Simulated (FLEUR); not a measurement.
# Cr: fixed-moment calculation

Chromium (Cr), cubic, space group Im3̄m (No. 229), with a = 2.884 Å. The total spin moment was held at a series of values, computed with revPBE in FLEUR (14 × 14 × 14 k-points). Energies count from the state without a moment.

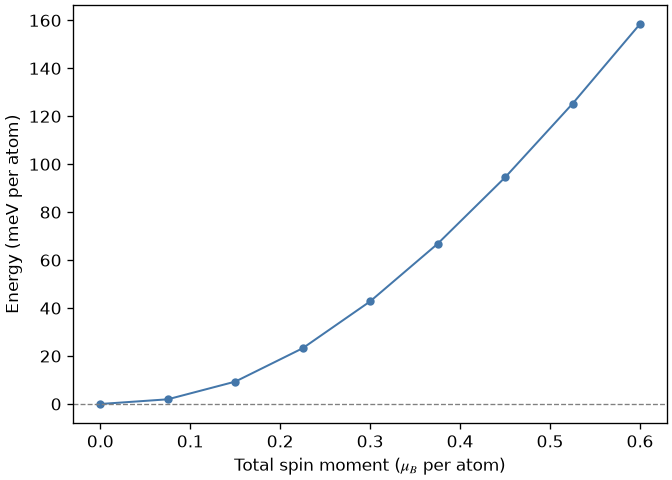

The energy is lowest without a moment, so the crystal doesn't turn ferromagnetic by itself at this level. A moment of 0.07 μB per atom costs 2.0 meV. Only uniform moments are compared here, while the real crystal is an antiferromagnet below about 311 K (arXiv:1103.0161).

Wall times in the study that this comes from, which may hold more runs than are used here (FLEUR, SCF, Cr, 1 atom, k-mesh 14×14×14), all on 2 MPI ranks of Arm Neoverse V2, shared host:

| level | runs | wall time |
| --- | --- | --- |
| revPBE, LAPW, spin-polarised | 9 | 4.3 to 8.9 s each |
| revPBE, LAPW | 1 | 4 s |
